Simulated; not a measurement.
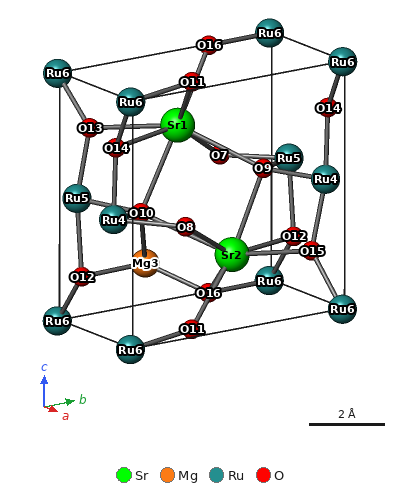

Fig. 1: The input geometry (ball-and-stick view of the cell of the calculation, seen slightly off an axis; atoms are numbered from 1 in the order of the input).

# Run report: Sr$_{2}$MgRu$_{3}$O$_{10}$, field-gradient calculation (part 1 of 2)

- system: Sr$_{2}$MgRu$_{3}$O$_{10}$ (16 atoms in the cell)
- method: DFT, PBE, plane-wave PAW, default files, scalar-relativistic, no spin polarisation

The structure derives from a Materials Project entry. Figures and captions count atoms from 1; the log counts them from 0 in places.

### The program's output
```
Sr, Ru: output.efg is read without spin–orbit coupling, which moves field gradients at and beside such atoms by some per cent and up to a factor of two; PAW files take it under magnetization.noncollinear and magnetization.spin_orbit
Engine: dft, aarch64-unknown-linux-gnu
Pseudopotentials: kind: paw
Pseudopotential: Sr, paw, valence charge 10, recommended cutoff 420 eV (normal), Sr.paw
Pseudopotential: Mg, paw, valence charge 10, recommended cutoff 420 eV (normal), Mg.paw
Pseudopotential: Ru, paw, valence charge 16, recommended cutoff 420 eV (normal), Ru.paw
Pseudopotential: O, paw, valence charge 6, recommended cutoff 420 eV (normal), O.paw
Functional definition: PBE
  parameter kappa = 0.804
  parameter beta = 0.06672455060314922
  exchange = pbe_x(kappa = kappa, mu = beta*pi^2/3)
  correlation = pbe_c(beta = beta)
Crystal: 16 atoms, lattice volume = 211.226 Å³
Basis set: ecut = 420 eV, 4127 PW (Γ), exchange–correlation on 80×80×96 points (8 copies of the dense FFT grid, shifted against one another)
Bands: 85, of which v1, the nominal top of the filled ones, is band 69 counted from 1 (68 counted from 0)
Symmetry: 1 space group operations
Space group: P1 (ITA 1), of the structure as read, at distance tolerance 6.0e-5 Å
k-points: 92 of 180 (time reversal used)
Non-local potential: Sr, projectors of the file, l = 0: 3, l = 1: 2, l = 2: 2
Non-local potential: Mg, projectors of the file, l = 0: 3, l = 1: 2, l = 2: 1
Non-local potential: Ru, projectors of the file, l = 0: 3, l = 1: 2, l = 2: 2, l = 3: 1
Non-local potential: O, projectors of the file, l = 0: 2, l = 1: 2, l = 2: 1
PAW form: soft (Blöchl's): semilocal exchange-correlation on the pseudo side does not see the compensation charge
PAW one-centre angular grid: Sr, 110 points (default); XC on 64 Gauss nodes
PAW one-centre angular grid: Mg, 110 points (default); XC on 64 Gauss nodes
PAW one-centre angular grid: Ru, 590 points (default); XC on 64 Gauss nodes
PAW one-centre angular grid: O, 110 points (default); XC on 64 Gauss nodes
Initial density: superposition of atomic densities (neutral atoms: chi_scale 0, normalization atom), corrected by the library's trained network
Initial wavefunctions: pseudopotential atomic-orbital guess
Functional: x = pbe(κ = 0.804, μ = 0.2195149727645171), c = pbe(β = 0.06672455060314922)
SCF iter   1: F=—  HF=-32324.073886 eV  |F-HF|=—  |Δ(HF+E_count)|=         —  Δρ=1.69e-2  dr2=5.03e-1  ethr=1.77e-3  ⟨swp⟩=6.3  Hψ=33779  notcnv=0  defer=436
preconditioner: auto → LDOS  [metal: Δε(μ)=0.004 eV  Ē_g=11.441 eV  σ=0.050 eV  W_gap=0.02  n_scr=62 (ndim 8)  ℏωp=25.8 eV  f_vac=0.098  D(μ)=9.97/eV (n_scr^D=92)  β→1.0]
SCF iter   2: F=—  HF=-32324.032481 eV  |F-HF|=—  |Δ(HF+E_count)|=   4.14e-2  Δρ=1.17e-2  dr2=2.51e-1  ethr=3.64e-4  ⟨swp⟩=3.0  Hψ=15761  notcnv=0  defer=562
SCF iter   3: F=—  HF=-32324.016151 eV  |F-HF|=—  |Δ(HF+E_count)|=   1.63e-2  Δρ=4.58e-3  dr2=3.76e-2  ethr=1.82e-4  ⟨swp⟩=2.3  Hψ=9570  notcnv=0  defer=562
SCF iter   4: F=—  HF=-32324.013400 eV  |F-HF|=—  |Δ(HF+E_count)|=   2.75e-3  Δρ=2.15e-3  dr2=1.17e-2  ethr=2.72e-5  ⟨swp⟩=1.0  Hψ=7258  notcnv=0  defer=562
SCF iter   5: F=—  HF=-32324.013192 eV  |F-HF|=—  |Δ(HF+E_count)|=   2.08e-4  Δρ=1.02e-3  dr2=2.16e-3  ethr=8.45e-6  ⟨swp⟩=1.0  Hψ=7258  notcnv=0  defer=562
SCF iter   6: F=—  HF=-32324.013122 eV  |F-HF|=—  |Δ(HF+E_count)|=   6.96e-5  Δρ=4.47e-4  dr2=4.65e-4  ethr=1.57e-6  ⟨swp⟩=1.0  Hψ=7258  notcnv=0  defer=562
SCF iter   7: F=—  HF=-32324.013120 eV  |F-HF|=—  |Δ(HF+E_count)|=   2.46e-6  Δρ=2.36e-4  dr2=1.62e-4  ethr=3.37e-7  ⟨swp⟩=1.0  Hψ=7259  notcnv=0  defer=562
SCF iter   8: F=—  HF=-32324.013112 eV  |F-HF|=—  |Δ(HF+E_count)|=   7.61e-6  Δρ=1.14e-4  dr2=3.65e-5  ethr=1.17e-7  ⟨swp⟩=1.5  Hψ=7319  notcnv=0  defer=562
SCF iter   9: F=—  HF=-32324.012823 eV  |F-HF|=—  |Δ(HF+E_count)|=   2.89e-4  Δρ=5.31e-5  dr2=7.70e-6  ethr=2.64e-8  ⟨swp⟩=1.8  Hψ=7559  notcnv=0  defer=562
SCF iter  10: F=—  HF=-32324.012823 eV  |F-HF|=—  |Δ(HF+E_count)|=   1.10e-7  Δρ=2.62e-5  dr2=1.96e-6  ethr=5.58e-9  ⟨swp⟩=1.1  Hψ=7270  notcnv=0  defer=562
SCF iter  11: F=—  HF=-32324.012823 eV  |F-HF|=—  |Δ(HF+E_count)|=   9.11e-8  Δρ=1.45e-5  dr2=4.05e-7  ethr=1.42e-9  ⟨swp⟩=1.2  Hψ=7308  notcnv=0  defer=562
SCF iter  12: F=-32324.012823 eV  HF=-32324.012823 eV  |F-HF|=6.27e-8  |Δ(HF+E_count)|=   1.78e-8  Δρ=5.76e-6  dr2=7.92e-8  ethr=7.25e-11  ⟨swp⟩=17.0  Hψ=62176  notcnv=0
SCF 1 converged in 12 iterations: F = -32324.012823 eV  dr2 = 7.92e-8
  greatest PAW one-centre occupation: 1.000 electrons in one spin orbital (limit 2), on the Mg atom at site 2 (counted from 0), in its partial waves of l = 0
```

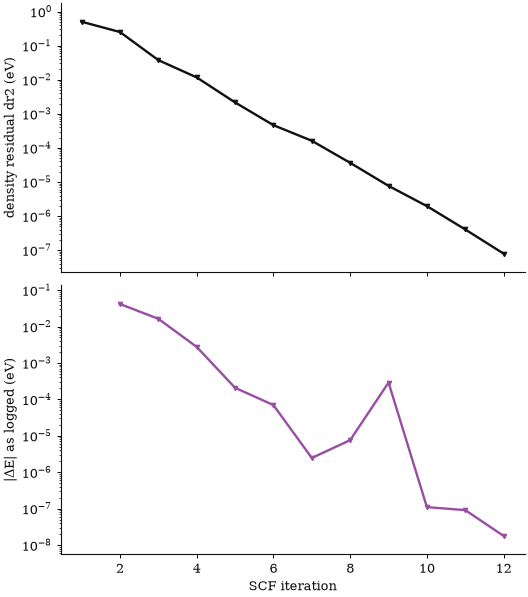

Fig. 2: Convergence of the self-consistent field: density residual dr2 and size of the energy change against the SCF iteration. The residual falls at every step.

```
SCF converged after 12 iterations
Free energy (F): -32324.012823 eV
Harris-Foulkes:  -32324.012823 eV  (|F-HF|=6.27e-8)
Internal energy: -32323.914757 eV  (E = F + TS)
E sigma→0 (E₀):  -32323.963790 eV
Entropy (-TS):   -0.098066 eV (-6.129 meV/atom)
Fermi energy:    9.239169 eV
--- Per-component energies (eV) ---
  E_band       = -1292.773269
  E_kinetic    = 3835.930282
  E_local      = -14049.699721  (includes V_loc(G=0)·N_el)
  E_nonlocal   = 2004.856435
  E_hartree    = 5023.234272
  E_xc         = -1678.713876
  E_vxc        = -2011.946225  (∫ρ·V_xc dr)
  E_paw        = -17636.216865  (= ΣΔE_a)
  E_vpaw       = -1118.417494  (= ΣTr[D̂ρ^β])
  E_aug_tail   = 0.023743  (compensation charges beyond the density's cutoff)
  E_ewald      = -9823.329027
  E_smearing   = -0.098066  (= −TS)
  E_closure    = 0.000000  (closes the sum)
  Σ components = -32324.012823   (vs F -32324.012823, Δ=0.00e0)
--- Forces (eV/Å), atoms counted from 1 ---
  atom   1  Sr     0.03587873     0.01014686    -0.01955464
  atom   2  Sr    -0.02688650     0.03489381     0.02606039
  atom   3  Mg    -0.06775469    -0.02875707    -0.01551360
  atom   4  Ru     0.04680568     0.04192986     0.15949877
  atom   5  Ru    -0.23671879     0.00469078     0.09730485
  atom   6  Ru    -0.04516156     0.08360546    -0.31781752
  atom   7  O      0.00344968     0.36281488    -0.07388400
  atom   8  O      0.07067134    -0.24710575     0.07756232
  atom   9  O      0.00427510     0.13898211    -0.08167318
  atom  10  O      0.05593332    -0.17622203     0.08969437
  atom  11  O      0.00089927    -0.13587663     0.00426541
  atom  12  O     -0.15429035    -0.03102936    -0.07761890
  atom  13  O     -0.33636737    -0.19117779     0.03311329
  atom  14  O      0.39464765    -0.05482341     0.06908518
  atom  15  O      0.29227503     0.04618910    -0.01626098
  atom  16  O     -0.03763764     0.14180442     0.04577230
  max |Σ_I F_I| component: 6.53e-5 eV/Å
--- Stress (GPa, compression-positive) ---
       -3.194646      -0.002356      -0.027219
       -0.002352      -2.292490      -0.138639
       -0.027221      -0.138642      -2.731382
  P = ⅓ Tr σ = -2.7395 GPa (-27.395 kbar)
--- PAW observables at the nuclei: V_zz in 10²¹ V/m², potentials from the cell's mean, atoms counted from 1 ---
  atom   1  Sr V_zz =    +6.605357   η = 0.1428   by run symmetry: allowed   C_q = +48.7136 MHz
            electrostatic potential = -5510.838266 V   contact ρ = 401063.028706 e/Å³
  atom   2  Sr V_zz =    +9.446548   η = 0.3215   by run symmetry: allowed   C_q = +69.6670 MHz
            electrostatic potential = -5511.038558 V   contact ρ = 401064.420537 e/Å³
  atom   3  Mg V_zz =    -3.360299   η = 0.4407   by run symmetry: allowed   C_q = -16.2016 MHz
            electrostatic potential = -1105.222212 V   contact ρ = 7797.360243 e/Å³
  atom   4  Ru V_zz =   -12.541737   η = 0.4440   by run symmetry: allowed   C_q = -23.9574 MHz
            electrostatic potential = -6788.341239 V   contact ρ = 719485.376534 e/Å³
  atom   5  Ru V_zz =   +11.875234   η = 0.5013   by run symmetry: allowed   C_q = +22.6842 MHz
            electrostatic potential = -6788.581499 V   contact ρ = 719486.763508 e/Å³
  atom   6  Ru V_zz =    +8.497149   η = 0.8074   by run symmetry: allowed   C_q = +16.2314 MHz
            electrostatic potential = -6788.362309 V   contact ρ = 719493.452345 e/Å³
  atom   7  O  V_zz =    -9.575281   η = 0.6148   by run symmetry: allowed   C_q = +5.9225 MHz
            electrostatic potential = -623.699933 V   contact ρ = 2159.975507 e/Å³
  atom   8  O  V_zz =   -11.401276   η = 0.4464   by run symmetry: allowed   C_q = +7.0519 MHz
            electrostatic potential = -623.622503 V   contact ρ = 2158.666043 e/Å³
  atom   9  O  V_zz =    -7.441512   η = 0.7617   by run symmetry: allowed   C_q = +4.6027 MHz
            electrostatic potential = -624.097940 V   contact ρ = 2158.366722 e/Å³
  atom  10  O  V_zz =    -7.353852   η = 0.4133   by run symmetry: allowed   C_q = +4.5485 MHz
            electrostatic potential = -624.064609 V   contact ρ = 2158.236809 e/Å³
  atom  11  O  V_zz =    +7.398614   η = 0.2232   by run symmetry: allowed   C_q = -4.5762 MHz
            electrostatic potential = -624.984602 V   contact ρ = 2157.772349 e/Å³
  atom  12  O  V_zz =    +8.326335   η = 0.2248   by run symmetry: allowed   C_q = -5.1500 MHz
            electrostatic potential = -624.477521 V   contact ρ = 2157.931739 e/Å³
  atom  13  O  V_zz =    +6.507430   η = 0.5694   by run symmetry: allowed   C_q = -4.0250 MHz
            electrostatic potential = -623.899385 V   contact ρ = 2159.414241 e/Å³
  atom  14  O  V_zz =    +5.179935   η = 0.6486   by run symmetry: allowed   C_q = -3.2039 MHz
            electrostatic potential = -623.514638 V   contact ρ = 2159.193188 e/Å³
  atom  15  O  V_zz =    +6.191043   η = 0.6096   by run symmetry: allowed   C_q = -3.8293 MHz
            electrostatic potential = -623.900730 V   contact ρ = 2158.725439 e/Å³
  atom  16  O  V_zz =    +6.797579   η = 0.1311   by run symmetry: allowed   C_q = -4.2044 MHz
            electrostatic potential = -624.973848 V   contact ρ = 2156.978767 e/Å³
--- Band table (eV; the first three rows and the last of 92) ---
  k-point 0: bands = ["-65.0102", "-64.9575", "-64.9497", "-64.8637", "-35.2562", "-35.1000", "-35.0243", "-34.9859", "-34.8587", "-34.8206", "-34.8077", "-34.6678", "-34.5912", "-31.7729", "-31.7149", "-31.6539", "-24.3012", "-24.1972", "-9.8784", "-9.4477", "-9.2803", "-8.9591", "-8.8397", "-8.7267", "-8.6105", "-8.4856", "-8.3010", "-7.8791", "-6.3382", "-6.2613", "-6.1476", "-6.0940", "-5.8587", "-5.7976", "2.2617", "2.5394", "2.7497", "3.0471", "3.0972", "3.3720", "3.5088", "3.6562", "3.7041", "3.8158", "3.9878", "4.3750", "4.7255", "5.0184", "5.2887", "5.3540", "5.4698", "5.5413", "6.1018", "6.2784", "6.4628", "6.6669", "6.8578", "6.8860", "7.0262", "7.1072", "7.1470", "7.2032", "7.3551", "7.5401", "7.7411", "8.5427", "8.6583", "8.7655", "9.0464", "9.1212", "9.2755", "9.7920", "9.9617", "11.5823", "11.8758", "12.0737", "12.2834", "12.7151", "13.1679", "13.4493", "14.9225", "15.2666", "15.5217", "15.7116", "16.5031"]
  k-point 1: bands = ["-65.0102", "-64.9575", "-64.9497", "-64.8637", "-35.2562", "-35.1000", "-35.0241", "-34.9859", "-34.8564", "-34.8220", "-34.8089", "-34.6679", "-34.5912", "-31.7729", "-31.7149", "-31.6539", "-24.3001", "-24.1983", "-9.8468", "-9.4409", "-9.2768", "-9.0368", "-8.8138", "-8.7337", "-8.6052", "-8.4993", "-8.2847", "-7.8744", "-6.3349", "-6.2636", "-6.1501", "-6.1043", "-5.8550", "-5.7920", "2.3131", "2.5515", "2.7603", "2.8650", "2.9429", "3.3606", "3.5910", "3.6907", "3.8357", "4.0003", "4.3089", "4.4138", "4.6144", "4.9154", "5.0955", "5.2770", "5.5472", "5.8388", "6.0218", "6.2491", "6.4164", "6.4857", "6.7884", "6.8331", "6.9077", "7.0352", "7.1408", "7.2366", "7.3355", "7.4874", "7.7371", "8.3478", "8.5474", "8.9979", "9.1431", "9.2532", "9.3777", "9.7793", "9.9011", "11.6551", "11.8642", "11.9543", "12.2848", "12.5922", "13.4139", "13.7045", "14.8142", "15.0719", "15.5561", "16.1696", "16.4740"]
```

Timing: the run behind this (16 atoms in its input) needed 4.9 min of wall time on one thread of Arm Neoverse V2, with a peak memory of 1.2 GiB. Command: `dft run input.yaml --threads 1 --pin off --max-ram 3072MiB --backend cpu --events-out ev --progress --plain --runs-dir out`. The host was shared with other jobs. The program was a development build.
